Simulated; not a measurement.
LiNbO₃: single-point calculation

The run: single-point calculation of LiNbO₃ (P-1, 10 atoms in the cell). Method and program: DFT PBEsol, scalar-relativistic, plane waves, PAW, PAW set soft_1, no spin polarisation.

The structure derives from an entry of the Crystallography Open Database. Figures and captions count atoms from 1; the log counts them from 0 in places.

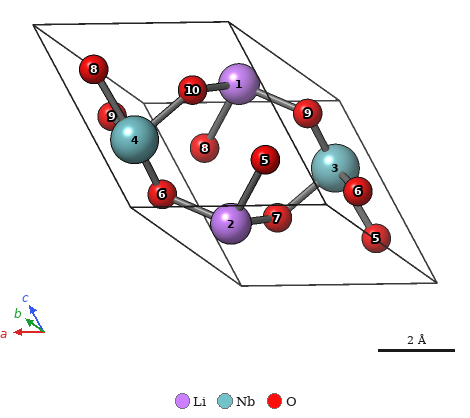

Fig. 1: The structure as given in the input (ball-and-stick view of the cell of the calculation, set on other vectors, seen at an oblique angle; atoms are numbered from 1 in the order of the input).

## Key numbers

| quantity | value |
| --- | --- |
| outcome | converged |
| space group (tolerance 0.01 Å) | P-1 (2) |
| electrons treated | 68 |
| free energy | −12772.5739 eV |
| Fermi energy | 8.437 eV |
| gap on the k-point mesh | 3.60 eV |
| pressure | 0.61 GPa |
| largest force (length of the vector) | 1.532 eV/Å |
| hardware | 4 threads of Arm Neoverse N1, 98 GiB of memory available, shared host |
| wall time | 26 s (CPU time 1.7 min) |
| peak memory | 0.85 GiB |

Warnings of the run: the PAW datasets were made with another functional.

## The input
```yaml
crystal:
  lattice:
    - [2.5974691422, 1.4996495084, 4.7264551862]
    - [-2.5974691422, 1.4996495084, 4.7264551862]
    - [0.0, -2.999299017, 4.7264551861]
  atoms:
    - { symbol: Li, position: [0.3558701045, 0.3840333579, 0.3303489006] }
    - { symbol: Li, position: [0.6441298955, 0.6159666421, 0.6696510994] }
    - { symbol: Nb, position: [0.1308636376, 0.1517170778, 0.1506477657] }
    - { symbol: Nb, position: [0.8691363624, 0.8482829222, 0.8493522343] }
    - { symbol: O, position: [0.5738982809, 0.9593364326, 0.2011960498] }
    - { symbol: O, position: [0.2236027681, 0.5543438391, 0.9595946192] }
    - { symbol: O, position: [0.9517877933, 0.2223509203, 0.5550317134] }
    - { symbol: O, position: [0.4261017191, 0.0406635674, 0.7988039502] }
    - { symbol: O, position: [0.7763972319, 0.4456561609, 0.0404053808] }
    - { symbol: O, position: [0.0482122067, 0.7776490797, 0.4449682866] }
basis:
  ecutwfc: 520.0
kpoints:
  mp_grid: { grid: [6, 6, 6] }
hamiltonian:
  xc: pbesol
  pseudopotentials: { kind: paw, paw: { folder: soft_1 } }
scf:
  occupations: { method: gaussian, width: 0.05 }
output:
  forces: true
  stress: true
  eigenvalues: true
  write_density: true
  write_potential: true
  elf: true
  volumetric_format: npy
```

Launch command:
```bash
dft run input.yaml --threads 4 --pin off --max-ram 8192MiB --backend cpu --events-out ev --progress --plain --runs-dir out
```

## The program's output
```
Warning: [file] the record states the generating functional pbe (its physics header spells it `PBE`), which answers neither for hamiltonian.xc's functional nor for the pbesol family's — results may be inconsistent (PPs are generated against a specific XC)
Warning: [file] the record states the generating functional pbe (its physics header spells it `PBE`), which answers neither for hamiltonian.xc's functional nor for the pbesol family's — results may be inconsistent (PPs are generated against a specific XC)
Warning: [file] the record states the generating functional pbe (its physics header spells it `PBE`), which answers neither for hamiltonian.xc's functional nor for the pbesol family's — results may be inconsistent (PPs are generated against a specific XC)
Engine: dft, aarch64-unknown-linux-gnu
Pseudopotentials: kind: paw
Pseudopotential: Li, paw, valence charge 3, recommended cutoff 420 eV (normal), [file]
Pseudopotential: Nb, paw, valence charge 13, recommended cutoff 420 eV (normal), [file]
Pseudopotential: O, paw, valence charge 6, recommended cutoff 420 eV (normal), [file]
Functional definition: PBEsol
  exchange = pbesol_x
  correlation = pbesol_c
Crystal: 10 atoms, lattice volume = 110.466 Å³
Basis set: ecut = 520 eV, 2981 PW (Γ), exchange–correlation on 90×90×90 points (8 copies of the dense FFT grid, shifted against one another)
Bands: 44, of which v1, the nominal top of the filled ones, is band 34 counted from 1 (33 counted from 0)
Symmetry: 2 space group operations
Space group: P-1 (ITA 2), of the structure as read, at distance tolerance 4.8e-5 Å
k-points: 112 of 216
Non-local potential: Li, projectors of the file, l = 0: 3, l = 1: 2, l = 2: 1
Non-local potential: Nb, projectors of the file, l = 0: 3, l = 1: 2, l = 2: 2, l = 3: 1
Non-local potential: O, projectors of the file, l = 0: 2, l = 1: 2, l = 2: 1
PAW form: soft (Blöchl's): semilocal exchange-correlation on the pseudo side does not see the compensation charge
PAW frozen core: Nb, regenerated for the run's functional, and the local potential with it (the file was generated under x = pbe(κ = 0.804, μ = 0.2195149727645171), c = pbe(β = 0.06672455060314922))
PAW frozen core: O, regenerated for the run's functional, and the local potential with it (the file was generated under x = pbe(κ = 0.804, μ = 0.2195149727645171), c = pbe(β = 0.06672455060314922))
PAW one-centre angular grid: Li, 110 points (default); XC on 64 Gauss nodes
PAW one-centre angular grid: Nb, 590 points (default); XC on 64 Gauss nodes
PAW one-centre angular grid: O, 110 points (default); XC on 64 Gauss nodes
Initial density: superposition of atomic densities (chi_scale 0.1, normalization cell, long waves kept (reshape's long-wave potential 0.03 eV rms))
Initial wavefunctions: pseudopotential atomic-orbital guess
Functional: x = pbesol(κ = 0.804, μ = 0.12345679012345678), c = pbesol(β = 0.046)
SCF iter   1: F=—  HF=-12773.519486 eV  |F-HF|=—  |Δ(HF+E_count)|=         —  Δρ=7.63e-2  dr2=6.18e0  ethr=3.10e-3  ⟨swp⟩=6.0  Hψ=19650  notcnv=0
preconditioner: auto → Resta (q_TF=auto, 2.516 Å⁻¹)  ε∞=5.0  [insulator: Δε(μ)=4.388 eV  Ē_g=12.277 eV  σ=0.050 eV  W_gap=1.00  n_scr=26 (ndim 8)  ℏωp=24.5 eV  f_vac=0.000  D(μ)=0.00/eV (n_scr^D=0)  ε∞_Penn≈5.0]
SCF iter   2: F=—  HF=-12772.781862 eV  |F-HF|=—  |Δ(HF+E_count)|=   7.38e-1  Δρ=3.91e-2  dr2=1.58e0  ethr=3.10e-3  ⟨swp⟩=3.0  Hψ=9156  notcnv=0  defer=448
SCF iter   3: F=—  HF=-12772.569017 eV  |F-HF|=—  |Δ(HF+E_count)|=   2.13e-1  Δρ=6.36e-3  dr2=4.86e-2  ethr=2.33e-3  ⟨swp⟩=2.0  Hψ=7047  notcnv=0  defer=448
SCF iter   4: F=—  HF=-12772.571977 eV  |F-HF|=—  |Δ(HF+E_count)|=   2.96e-3  Δρ=1.44e-3  dr2=2.71e-3  ethr=7.15e-5  ⟨swp⟩=2.0  Hψ=7556  notcnv=0  defer=448
SCF iter   5: F=—  HF=-12772.573580 eV  |F-HF|=—  |Δ(HF+E_count)|=   1.60e-3  Δρ=3.04e-4  dr2=1.78e-4  ethr=3.99e-6  ⟨swp⟩=2.3  Hψ=7117  notcnv=0  defer=448
SCF iter   6: F=—  HF=-12772.573692 eV  |F-HF|=—  |Δ(HF+E_count)|=   1.12e-4  Δρ=7.03e-5  dr2=6.90e-6  ethr=2.62e-7  ⟨swp⟩=2.0  Hψ=6609  notcnv=0  defer=448
SCF iter   7: F=—  HF=-12772.573867 eV  |F-HF|=—  |Δ(HF+E_count)|=   1.75e-4  Δρ=1.96e-5  dr2=5.37e-7  ethr=1.01e-8  ⟨swp⟩=2.2  Hψ=7479  notcnv=0  defer=448
SCF iter   8: F=-12772.573868 eV  HF=-12772.573868 eV  |F-HF|=8.70e-9  |Δ(HF+E_count)|=   3.98e-7  Δρ=7.27e-6  dr2=6.78e-8  ethr=1.47e-10  ⟨swp⟩=15.0  Hψ=35329  notcnv=0
SCF 1 converged in 8 iterations: F = -12772.573868 eV  dr2 = 6.78e-8
  greatest PAW one-centre occupation: 1.000 electrons in one spin orbital (limit 2), on the Li atom at site 1 (counted from 0), in its partial waves of l = 0
SCF converged after 8 iterations
Free energy (F): -12772.573868 eV
Harris-Foulkes:  -12772.573868 eV  (|F-HF|=8.70e-9)
Internal energy: -12772.573868 eV  (E = F + TS)
E sigma→0 (E₀):  -12772.573868 eV
Fermi energy:    8.437373 eV
--- Per-component energies (eV) ---
  E_band       = -564.313802
  E_kinetic    = 1789.906547
  E_local      = -4605.441606  (includes V_loc(G=0)·N_el)
  E_nonlocal   = 459.525453
  E_hartree    = 1643.464334
  E_xc         = -773.186592
  E_vxc        = -969.856142  (∫ρ·V_xc dr)
  E_paw        = -7035.699466  (= ΣΔE_a)
  E_vpaw       = -525.379696  (= ΣTr[D̂ρ^β])
  E_aug_tail   = 0.001429  (compensation charges beyond the density's cutoff)
  E_ewald      = -4251.733112
  E_core_change = 0.589147  (= ΣΔE_core)
  E_smearing   = -0.000000  (= −TS)
  E_closure    = 0.000000  (closes the sum)
  Σ components = -12772.573868   (vs F -12772.573868, Δ=0.00e0)
--- Forces (eV/Å), atoms counted from 1 ---
  atom   1  Li     0.10906952    -0.23313189    -0.00727113
  atom   2  Li    -0.10906952     0.23313189     0.00727113
  atom   3  Nb     1.35721544     0.69544906    -0.14955370
  atom   4  Nb    -1.35721544    -0.69544906     0.14955370
  atom   5  O     -0.09453886    -0.25000669    -0.01064704
  atom   6  O     -0.18264256     0.02629411    -0.12533335
  atom   7  O      0.14663649    -0.15739580     0.10936543
  atom   8  O      0.09453886     0.25000669     0.01064704
  atom   9  O      0.18264256    -0.02629411     0.12533335
  atom  10  O     -0.14663649     0.15739580    -0.10936543
  max |Σ_I F_I| component: 2.78e-17 eV/Å
--- Stress (GPa, compression-positive) ---
       -0.606521      -2.952647      -1.456370
       -2.952652       2.019520      -1.165527
       -1.456377      -1.165535       0.407938
  P = ⅓ Tr σ = 0.6070 GPa (6.070 kbar)
--- Band table (eV; the first three rows and the last of 112) ---
  k-point 0: bands = ["-47.3633", "-47.2688", "-35.3591", "-35.3453", "-24.0178", "-23.8581", "-23.6093", "-23.4745", "-23.4207", "-23.3861", "-10.3900", "-9.5383", "-9.3455", "-8.9526", "-8.6563", "-8.6550", "2.1752", "2.9407", "2.9493", "3.0961", "3.1456", "3.4524", "3.4904", "3.6024", "4.5290", "4.6577", "4.8074", "5.2455", "5.8271", "5.8478", "6.0404", "6.0904", "6.2339", "6.5003", "10.7813", "11.1603", "11.1900", "11.4955", "11.5575", "11.6937", "13.4716", "14.6010", "14.9186", "14.9790"]
  k-point 1: bands = ["-47.3574", "-47.2749", "-35.3582", "-35.3462", "-24.0060", "-23.8685", "-23.5920", "-23.4692", "-23.4599", "-23.3727", "-10.2965", "-9.5556", "-9.3904", "-8.9965", "-8.6957", "-8.5951", "2.2531", "2.5298", "2.7209", "2.9730", "3.3349", "3.5684", "3.6691", "3.7854", "4.1974", "4.8105", "5.1893", "5.5096", "5.5863", "5.7671", "5.8608", "6.1530", "6.2747", "6.4458", "10.5930", "10.9294", "11.4121", "11.5258", "11.5561", "11.7576", "13.8177", "14.4897", "14.9070", "14.9501"]
  k-point 2: bands = ["-47.3414", "-47.2910", "-35.3560", "-35.3484", "-23.9846", "-23.8786", "-23.5581", "-23.5319", "-23.4408", "-23.3780", "-10.0619", "-9.6249", "-9.4563", "-9.0847", "-8.7748", "-8.5125", "2.1176", "2.4685", "2.4969", "2.9123", "3.0242", "3.6846", "3.8952", "4.1657", "4.2811", "4.6575", "5.2634", "5.5470", "5.7090", "5.8173", "5.9568", "6.0461", "6.2611", "6.3909", "10.3517", "10.6105", "11.2548", "11.5757", "11.7540", "11.9785", "14.1416", "14.3271", "14.9459", "15.2039"]
  k-point 111: bands = ["-47.3630", "-47.2691", "-35.3591", "-35.3454", "-24.0196", "-23.8600", "-23.6215", "-23.4729", "-23.4111", "-23.3846", "-10.1628", "-9.5439", "-9.4007", "-8.9482", "-8.8373", "-8.6664", "2.5713", "2.8870", "2.9813", "3.0893", "3.2290", "3.3201", "3.7911", "3.8774", "4.0956", "4.3710", "4.6738", "4.8987", "5.6644", "5.8284", "6.0376", "6.1498", "6.2118", "6.3495", "10.8403", "11.1595", "11.3397", "11.5026", "11.6750", "11.7237", "14.5876", "14.7956", "14.8339", "14.9785"]
```

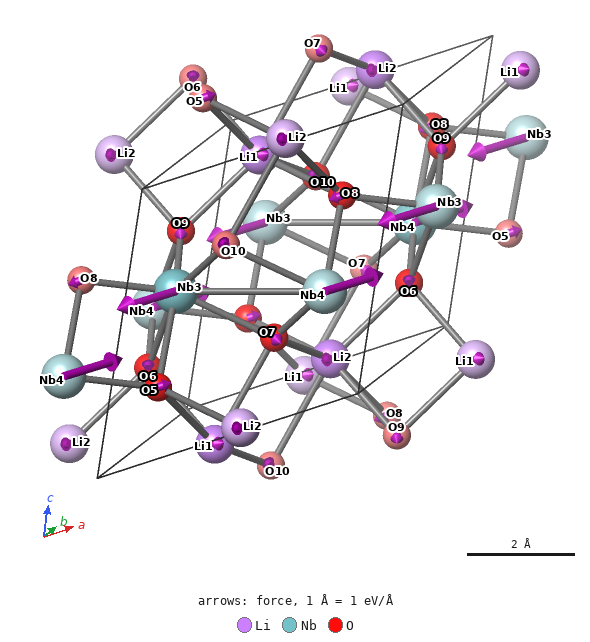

Fig. 2: Forces on the atoms as pink arrows (ball-and-stick view of the cell of the calculation, set on other vectors, seen slightly off an axis; neighbours outside the cell are drawn fainter; atoms are numbered from 1 in the order of the input). The largest act on Nb3, Nb4 (1.53 eV/Å). The geometry is not a stationary point of this energy.

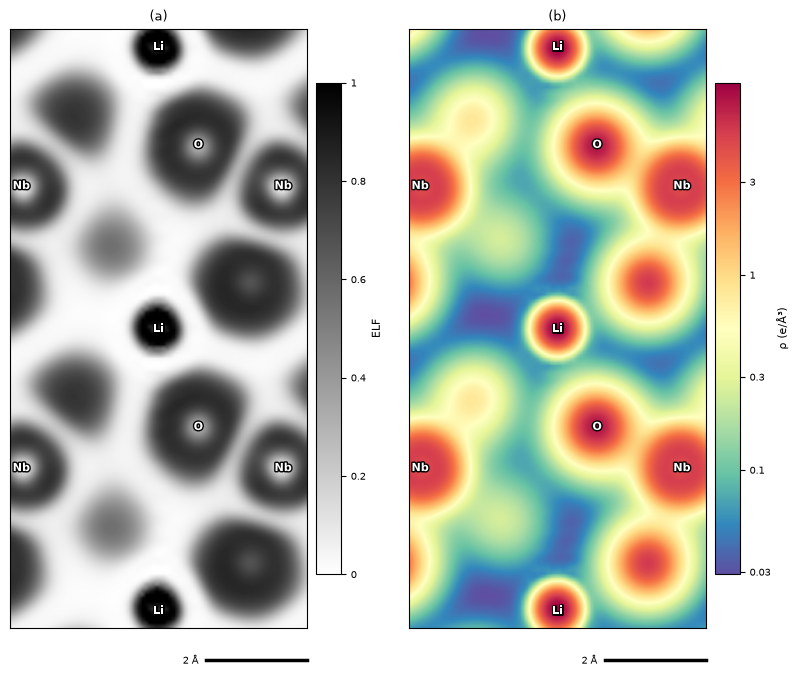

Fig. 3: (a) electron localisation function; (b) valence pseudo-density on the (101) plane of the conventional cell. Atoms in the plane: Li, Nb and O. Nb–O (1.88 Å): ρ is about 1.2 e/Å³ halfway; the ELF peaks at about 0.80 in the valence shell of O, 0.6 Å from its nucleus, and drops to about 0.30 between the two atoms. Li–O (2.11 Å): the density is about 0.24 e/Å³ at the midpoint; the ELF is about 0.50 at the midpoint. Away from the nuclei the density in this plane falls to 0.03 e/Å³ at its lowest. The strong features right at Li and Nb lie inside the PAW spheres (semicore, d or f shells) and say nothing about bonding. The fields are those of the smooth PAW valence density.

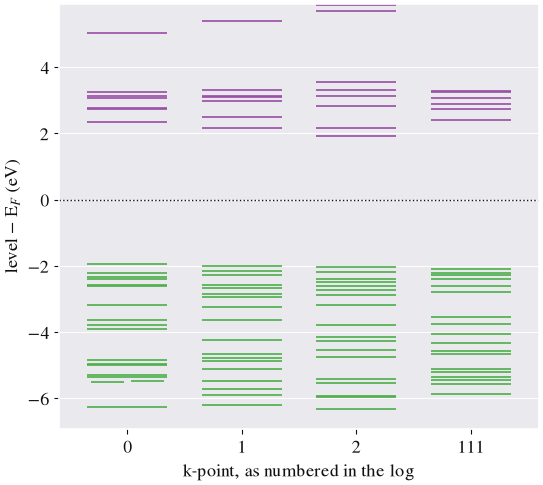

Fig. 4: Kohn–Sham levels near the Fermi level (dotted) at the few k-points that the log prints; levels within 0.02 eV of each other stand side by side. Among these points the highest filled and lowest empty levels are 3.85 eV apart; the gap on the full mesh, 3.60 eV, has an edge at a point that isn't printed.
